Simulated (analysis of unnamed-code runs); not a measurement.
# Levels of Se_Br in a monolayer of BiBr₃

Se on a Br site (Se_Br) in a single layer of BiBr₃, cut from the C2/m crystal, in a cell of 32 atoms before the defect (PBEsol). Dots mark filled levels, one electron each.

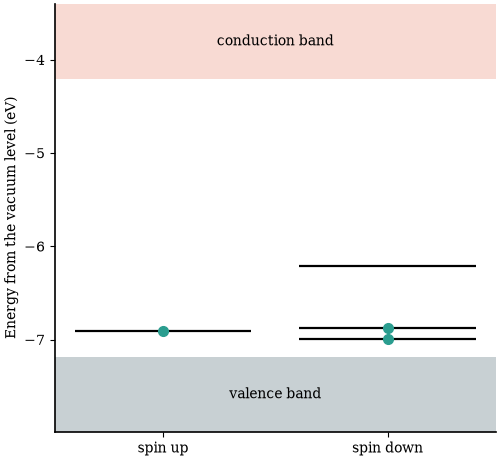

The host's gap runs from 7.19 to 4.21 eV below the vacuum, so it is 2.98 eV wide. Gaps by PBEsol fall short of measured ones as a rule, and spin–orbit coupling, left out here, shifts the band edges too. More than 0.15 eV from its edges the defect has three filled levels, 0.20 eV (spin down), 0.28 eV (spin up) and 0.31 eV (spin down) above the valence edge, and one empty one, 0.98 eV (spin down) above the valence edge. With a total moment of 1 μB the two spins have different levels. The neutral defect costs 1.00 eV under Bi-rich and 1.96 eV under Br-rich conditions, with Se taken from the pure element. Only a total moment of 1 μB was run, so a state with another moment may lie lower. Two more levels (two filled) lie closer to the band edges and are left out, since in such a cell they can't be told from the host's. The layer was cut from the bulk crystal; whether it can stand alone isn't tested. These are one-particle levels of the neutral defect at the zone centre; they show where charge could go, not at which Fermi level the charge changes.

Values given without a source come from calculations.

Wall times in the study that this comes from, which may hold more runs than are used here (cutoff 420 eV), all on 4 threads of Arm Neoverse V2, shared host:

| run | level | formula | atoms | charge | k-mesh | wall time |
| --- | --- | --- | --- | --- | --- | --- |
| cell relaxation | PBEsol | BiBr3 | 8 | 0 | 6×6×1 | 97 s |
| SCF | PBEsol | BiBr3 | 32 | 0 | 1×1×1 | 9.5 s |
| relaxation of atoms | PBEsol | BiBr3 | 32 | 0 | 1×1×1 | 34 s |
| SCF and bands | PBEsol | BiBr3 | 8 | 0 | 2×2×1 | 47 s |
| relaxation of atoms | PBEsol, spin-polarised | Bi8SeBr23 | 32 | 0 | 1×1×1 | 11 min |
| relaxation of atoms | PBEsol | Bi8SeBr23 | 32 | -1 | 1×1×1 | 78 s |
| SCF | PBEsol, spin-polarised | Bi8SeBr23 | 32 | 0 | 1×1×1 | 2.5 min |
